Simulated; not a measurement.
# The band structure of MoS₂

Two layers of MoS₂, with a = 3.169 Å in the plane. The plot shows bands taken from a PBE calculation with spin–orbit coupling by the program (a plane-wave cutoff of 420 eV and 18 × 18 × 1 k-points). Dots are the computed points. Zero is the top of the valence band.

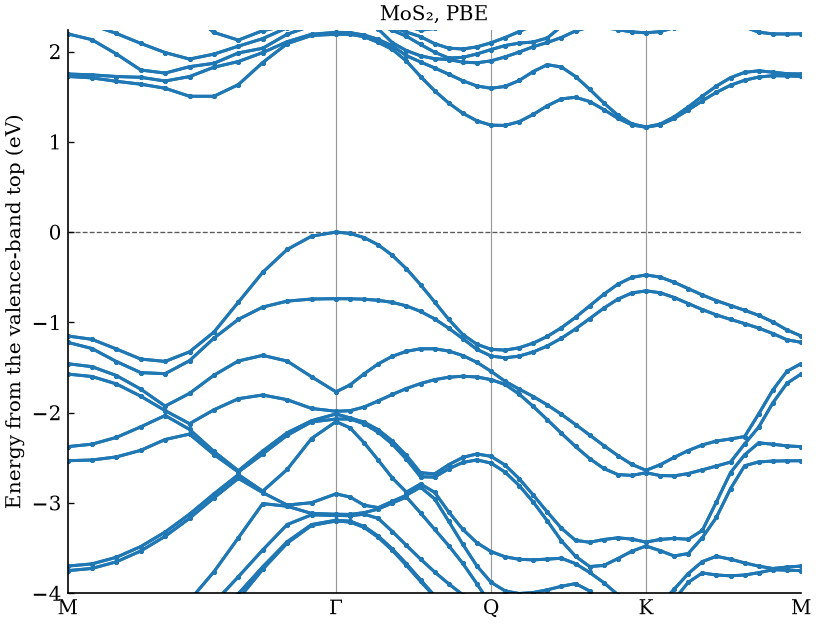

## Exercises

1. Where on the path does the valence band peak?
2. Where is the bottom of the conduction band?
3. Is the gap on this path direct, and how large is it?

## Answers

1. At Γ.
2. At K.
3. Indirect, 1.16 eV; the smallest vertical gap is 1.64 eV.

PBE as a rule gives too small a gap, so the measured one is probably larger.

The run (SCF, fields at the nuclei and bands, PBE+D3(BJ), spin-orbit, MoS2, 6 atoms, k-mesh 18×18×1, cutoff 420 eV) took 24 s on 4 threads of AMD EPYC 9R45 (Zen 5), shared host.
